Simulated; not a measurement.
## GaP (F-43m): G0W0 under other settings

A base run on GaP (F-43m), then changed inputs.

Method: G0W0 on PBE, plane waves, PAW; PAW set soft_1.

## (1) Starting point

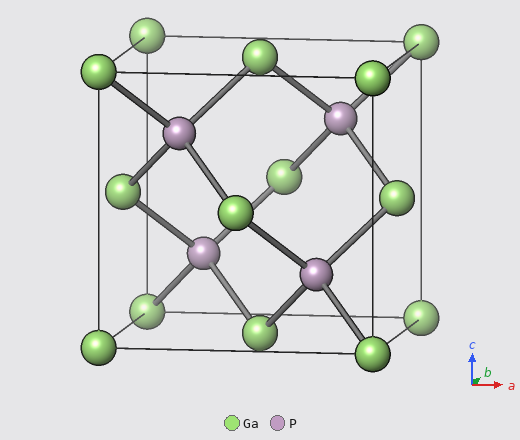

The cell as given, slightly off an axis (gallium green, phosphorus pink). This picture shows the conventional cell, with its axes. Bonds to atoms that aren't drawn are left out. Some periodic images of atoms are drawn too.

The cell and positions come from the Crystallography Open Database and are kept as given unless a step says otherwise.

## (2) The base run: 6×6×6 mesh, 32 empty bands, screening to 50 eV, PAW set soft_1 files

Now the one-shot GW correction: screening in the RPA, then the self-energy of the levels asked for. This step takes PAW set soft_1 files.

File input.yaml:

```yaml
crystal:
  lattice:
    - [0.0, 2.72525, 2.72525]
    - [2.72525, 0.0, 2.72525]
    - [2.72525, 2.72525, 0.0]
  atoms:
    - { symbol: Ga, position: [0.0, 0.0, 0.0] }
    - { symbol: P, position: [0.25, 0.25, 0.25] }
kpoints:
  mp_grid: { grid: [6, 6, 6] }
hamiltonian:
  xc: pbe
  pseudopotentials: { kind: paw, paw: { folder: soft_1 } }
scf:
  occupations: { method: fixed }
gw:
  n_empty_bands: 32
  ecut_chi: 50
  qp_bands: [v2, c2]
  qp_kpoints: band_edges
  screening: { model: contour_deformation }
```

Command:

```bash
$ dft run input.yaml --threads 3 --pin off --max-ram 92160MiB --backend cuda --events-out ev --progress --plain --runs-dir out --devices 1 --max-vram 13GiB
```

Numbers of over 12 decimals in the logs are rounded to 6 here.

The log of the run:

```text
GPUs: using 1 of 1 available (devices: 1).
Engine: dft, x86_64-unknown-linux-gnu
Pseudopotentials: kind: paw
Pseudopotential: Ga, paw, valence charge 13, recommended cutoff 420 eV (normal), soft_1/Ga.paw
Pseudopotential: P, paw, valence charge 5, recommended cutoff 420 eV (normal), soft_1/P.paw
Functional definition: PBE
  parameter kappa = 0.804
  parameter beta = 0.066725
  exchange = pbe_x(kappa = kappa, mu = beta*pi^2/3)
  correlation = pbe_c(beta = beta)
device memory: the entry about to start is reckoned to put 0.4 GiB on a device that reports 62.5 GiB free (of which the cap on the GPU budget leaves the run 13.0 GiB)
GPU FFT provider: cuFFT
GPU libraries: cuBLAS 13.8.2, cuFFT 12.4.0, cuSOLVER 12.3.4
Crystal: 2 atoms, lattice volume = 40.481 Å³
Basis set: ecut = 420 eV, 749 PW (Γ)
Bands: 13, of which v1, the nominal top of the filled ones, is band 9 counted from 1 (8 counted from 0)
Symmetry: 24 space group operations
Space group: F-43m (ITA 216), of the structure as read, at distance tolerance 3.4e-5 Å
k-points: 16 of 216 (time reversal used)
Non-local potential: Ga, projectors of the file, l = 0: 2, l = 1: 2, l = 2: 3, l = 3: 1
Non-local potential: P, projectors of the file, l = 0: 2, l = 1: 2, l = 2: 1
PAW form: soft (Blöchl's): semilocal exchange-correlation on the pseudo side does not see the compensation charge
PAW one-centre angular grid: Ga, 590 points (default); XC on 64 Gauss nodes
PAW one-centre angular grid: P, 110 points (default); XC on 64 Gauss nodes
Initial density: superposition of atomic densities (chi_scale 0.1, normalization cell, long waves kept (reshape's long-wave potential 0.00 eV rms))
Initial wavefunctions: pseudopotential atomic-orbital guess
GPU buffer pool allocated for 19683 grid points (all kernels)
GPU transforms: local potential and band sums: pruned to the plane-wave sphere, on 25×25×25
Functional: x = pbe(κ = 0.804, μ = 0.219515), c = pbe(β = 0.066725)
SCF iter   1: F=—  HF=-4539.690141 eV  |F-HF|=—  |Δ(HF+E_count)|=         —  Δρ=4.67e-2  dr2=7.13e-1  ethr=3.10e-3  ⟨swp⟩=5.0  Hψ=1128  notcnv=0  defer=26
preconditioner: auto → none  [insulator: Δε(μ)=1.933 eV  Ē_g=15.338 eV  n_scr=14 (ndim 8)  ℏωp=24.8 eV  f_vac=0.000  ε∞_Penn≈3.6]
SCF iter   2: F=—  HF=-4539.545829 eV  |F-HF|=—  |Δ(HF+E_count)|=   1.44e-1  Δρ=2.18e-2  dr2=1.03e-1  ethr=3.10e-3  ⟨swp⟩=2.2  Hψ=406  notcnv=0  defer=25
SCF iter   3: F=—  HF=-4539.542602 eV  |F-HF|=—  |Δ(HF+E_count)|=   3.23e-3  Δρ=5.62e-3  dr2=1.19e-2  ethr=5.75e-4  ⟨swp⟩=3.0  Hψ=388  notcnv=0  defer=27
SCF iter   4: F=—  HF=-4539.539609 eV  |F-HF|=—  |Δ(HF+E_count)|=   2.99e-3  Δρ=2.24e-3  dr2=8.23e-4  ethr=6.62e-5  ⟨swp⟩=2.5  Hψ=403  notcnv=0  defer=26
[...]
E_nonlocal   = -60.041374
  E_hartree    = 1014.885530
  E_xc         = -136.380180
  E_vxc        = -117.215112  (∫ρ·V_xc dr)
  E_paw        = -2550.333779  (= ΣΔE_a)
  E_vpaw       = -415.887879  (= ΣTr[D̂ρ^β])
  E_aug_tail   = -0.000212  (compensation charges beyond the density's cutoff)
  E_ewald      = -1312.644944
  E_smearing   = -0.000000  (= −TS)
  E_closure    = 0.000000  (closes the sum)
  Σ components = -4539.539208   (vs F -4539.539208, Δ=0.00e0)
--- Band table (eV; the first three rows and the last of 16) ---
  k-point 0: bands = [... 5 lower, -5.4139, 7.0788, 7.0788, 7.0788, 8.9069, 10.9607, 10.9607, 10.9607]
  k-point 1: bands = [... 5 lower, -5.0574, 4.6919, 6.7076, 6.7076, 9.4924, 11.5091, 11.5091, 12.1044]
  k-point 2: bands = [... 5 lower, -4.1096, 1.8715, 6.1714, 6.1714, 8.9772, 11.8859, 11.8859, 14.6761]
  k-point 15: bands = [... 5 lower, -2.3773, 0.4726, 3.7027, 3.8151, 10.5542, 10.7246, 14.6266, 14.6495]
--- G₀W₀: contour deformation, 6 samples at zero and on the imaginary axis and 2 off it, 216 q-points, 32 empty bands' worth ---
  eigenvalues of the whole cell's RPA ε∞ on this k-mesh (on a slab, of 1 + 4πα/V) = 12.3845, 12.3845, 12.3845; static W/v taken at q = 0 is 0.080746
  bands read: the sum over 41 bands ends inside a degenerate multiplet in 1 slot, whose members it reads at an even weight; the widest, k=4: bands 41 to 42 (counted from 1) at 1/2 each
  gw.qp_kpoints: band_edges: 9 of 16 stored k-points solved, in 1 pass; an edge of the gap read off the rows below is read off those points alone
    valence top: of the k-points left out ik 8 came nearest to being solved in a further pass, in band 9 (counted from 1, as in the quasiparticle table): it holds the edge there only if its correction is more favourable than any solved in that band by at least 0.513 eV; those differ by 0.176 eV
    conduction bottom: of the k-points left out ik 11 came nearest to being solved in a further pass, in band 10 (counted from 1, as in the quasiparticle table): it holds the edge there only if its correction is more favourable than any solved in that band by at least 0.856 eV; those differ by 0.668 eV
    ik  band        ε_KS         Σx   Σc(E_QP)       V_xc       Z   E_QP_lin       E_QP  E_QP is
     0     8      7.0788   -17.1492     1.6704   -15.4018  0.7714     7.0017     7.0018  root
     0     9      7.0788   -17.1492     1.6704   -15.4018  0.7714     7.0017     7.0018  root
     0    10      8.9069   -10.7786    -3.6051   -15.2416  0.7826     9.7737     9.7647  root
     0    11     10.9607    -7.4683    -3.9379   -12.0284  0.7756    11.5890    11.5829  root
     1     8      6.7076   -16.8314     1.7527   -14.9800  0.7695     6.6088     6.6089  root
     1     9      6.7076   -16.8314     1.7527   -14.9800  0.7695     6.6088     6.6089  root
     1    10      9.4924    -9.4843    -3.6716   -13.9014  0.7807    10.2450    10.2378  root
     1    11     11.5091    -7.5971    -4.1084   -12.3422  0.7684    12.1534    12.1459  root
[...]
12     8      4.3940   -16.0083     2.5868   -13.1681  0.7453     4.1395     4.1406  root
    12     9      4.3940   -16.0083     2.5868   -13.1681  0.7453     4.1395     4.1406  root
    12    10      8.7295    -6.9039    -3.4969   -10.5911  0.7941     8.9201     8.9197  root
    12    11      8.9004    -7.9337    -3.5283   -11.8975  0.7873     9.3382     9.3360  root
[key lines of the parts left out:]
SCF converged after 7 iterations
Free energy (F): -4539.539208 eV
Fermi energy:    7.078763 eV
```

Wall time 11 s (1 × NVIDIA H100 80GB HBM3 (shared by 6 runs) with 3 threads of AMD EPYC 7R13 (Zen 3), shared host); peak memory 0.98 GiB.

This step gave:

```yaml
bands_summed: 41
rpa_eps_infinity_on_this_mesh_eigenvalues: 12.38, 12.38, 12.38
plane_waves_in_the_screening_matrix: 27
q_points_in_the_mesh: 216
g0w0_gap_on_the_mesh: 1.918 eV
k_of_the_valence_top: 0, 0, 0
k_of_the_conduction_bottom: 0, -0.5, -0.5
starting_gap_on_the_mesh: 1.651 eV
z_at_the_valence_top: 0.7714
z_at_the_conduction_bottom: 0.7941
least_direct_g0w0_gap_on_the_computed_points: 2.763 eV
```

The gap on the mesh goes from 1.65 eV to 1.92 eV, a correction of +0.27 eV. Between the two edge states, bare exchange in place of the xc potential would open the gap by 5.43 eV, and correlation takes back 5.17 eV.

## (3) Variant: fewer bands

input.yaml: that of step 2 with these lines changed.

```diff
@@ -16,4 +16,4 @@
 gw:
-  n_empty_bands: 32
-  ecut_chi: 50
+  n_empty_bands: 30
+  ecut_chi: 140
   qp_bands: [v2, c2]
```

The log of the run:

```text
GPUs: using 1 of 1 available (devices: 1).
[...]
GPU FFT provider: cuFFT
GPU libraries: cuBLAS 13.8.2, cuFFT 12.4.0, cuSOLVER 12.3.4
Crystal: 2 atoms, lattice volume = 40.481 Å³
Basis set: ecut = 420 eV, 749 PW (Γ)
Bands: 13, of which v1, the nominal top of the filled ones, is band 9 counted from 1 (8 counted from 0)
Symmetry: 24 space group operations
[...]
k-points: 16 of 216 (time reversal used)
[...]
GPU buffer pool allocated for 19683 grid points (all kernels)
[...]
SCF iter   1: F=—  HF=-4539.690141 eV  |F-HF|=—  |Δ(HF+E_count)|=         —  Δρ=4.67e-2  dr2=7.13e-1  ethr=3.10e-3  ⟨swp⟩=5.0  Hψ=1128  notcnv=0  defer=26
[...]
SCF iter   7: F=-4539.539208 eV  HF=-4539.539208 eV  |F-HF|=1.69e-8  |Δ(HF+E_count)|=   1.19e-7  Δρ=5.34e-6  dr2=9.94e-9  ethr=5.56e-10  ⟨swp⟩=6.0  Hψ=1136  notcnv=0
SCF 1 converged in 7 iterations: F = -4539.539208 eV  dr2 = 9.94e-9
[...]
NSCF: frozen V_eff on 16 k-points, pencils in batches of 32, up to order 52
[...]
NSCF: frozen V_eff on 16 k-points
G₀W₀ screening: q 1/16
[... further progress lines ...]
[...]
SCF converged after 7 iterations
Free energy (F): -4539.539208 eV
[...]
Internal energy: -4539.539208 eV  (E = F + TS)
E sigma→0 (E₀):  -4539.539208 eV
Fermi energy:    7.078763 eV
[...]
--- Band table (eV; the first three rows and the last of 16) ---
  k-point 0: bands = [... 5 lower, -5.4139, 7.0788, 7.0788, 7.0788, 8.9069, 10.9607, 10.9607, 10.9607]
  k-point 1: bands = [... 5 lower, -5.0574, 4.6919, 6.7076, 6.7076, 9.4924, 11.5091, 11.5091, 12.1044]
  k-point 2: bands = [... 5 lower, -4.1096, 1.8715, 6.1714, 6.1714, 8.9772, 11.8859, 11.8859, 14.6761]
  k-point 15: bands = [... 5 lower, -2.3773, 0.4726, 3.7027, 3.8151, 10.5542, 10.7246, 14.6266, 14.6495]
[...]
0     8      7.0788   -17.1492     1.6125   -15.4018  0.7662     6.9437     6.9439  root
     0     9      7.0788   -17.1492     1.6125   -15.4018  0.7662     6.9437     6.9439  root
     0    10      8.9069   -10.7786    -3.6710   -15.2416  0.7789     9.7063     9.6988  root
     0    11     10.9607    -7.4683    -3.9128   -12.0284  0.7742    11.6146    11.6080  root
     1     8      6.7076   -16.8314     1.6985   -14.9800  0.7647     6.5545     6.5547  root
     1     9      6.7076   -16.8314     1.6985   -14.9800  0.7647     6.5545     6.5547  root
     1    10      9.4924    -9.4843    -3.6932   -13.9014  0.7779    10.2230    10.2162  root
     1    11     11.5091    -7.5971    -4.0883   -12.3422  0.7667    12.1740    12.1660  root
[...]
12     8      4.3940   -16.0083     2.5479   -13.1681  0.7420     4.1002     4.1017  root
    12     9      4.3940   -16.0083     2.5479   -13.1681  0.7420     4.1002     4.1017  root
    12    10      8.7295    -6.9039    -3.4375   -10.5911  0.7931     8.9798     8.9791  root
    12    11      8.9004    -7.9337    -3.4775   -11.8975  0.7857     9.3895     9.3867  root
```

It took 14 s on 1 × NVIDIA H100 80GB HBM3 (shared by 6 runs) with 3 threads; peak memory 1 GiB.

Against the base:

```csv
setting,base,variant
empty bands,32,30
screening cutoff (eV),50,140
```

```
                                    quantity  variant   base
                    starting gap on the mesh    1.651  1.651
                        G0W0 gap on the mesh    2.035  1.918
least direct G0W0 gap on the computed points    2.755  2.763
                        Z at the valence top    0.766  0.771
                  Z at the conduction bottom    0.793  0.794
```

## (4) What came out

| Item | Value |
| --- | --- |
| base | 1.92 eV, 11 s |
| fewer bands | 2.04 eV, 14 s |

Fewer bands: the gap moves by +0.12 eV; such settings are too crude to quote. The variant differs from the base in empty bands and screening cutoff together, so the change can't be laid to one of them. All runs here use a coarse mesh and modest cutoffs; they test settings and are not final values. The many-body steps are scalar-relativistic: spin-orbit coupling is not in them.

[Paths, hosts, dates, memory and timing lines, banners, echoed tables and standing remarks are left out of the program output.]

[Logs are printed without paths, hosts, clocks, repeated set-up lines and the standing remarks that a program may print on its own settings, such as how far it seeks lower states.]

[Runs of the session that timed out or met a known fault of the program may be left out.]

[Cells called generated may have been cut or substituted from an entry of the Crystallography Open Database or the Materials Project.]

[Hosts, paths, dates, database ids (printed as entryN), source tags and the programs' standing remarks are cut or masked in the printed files.]
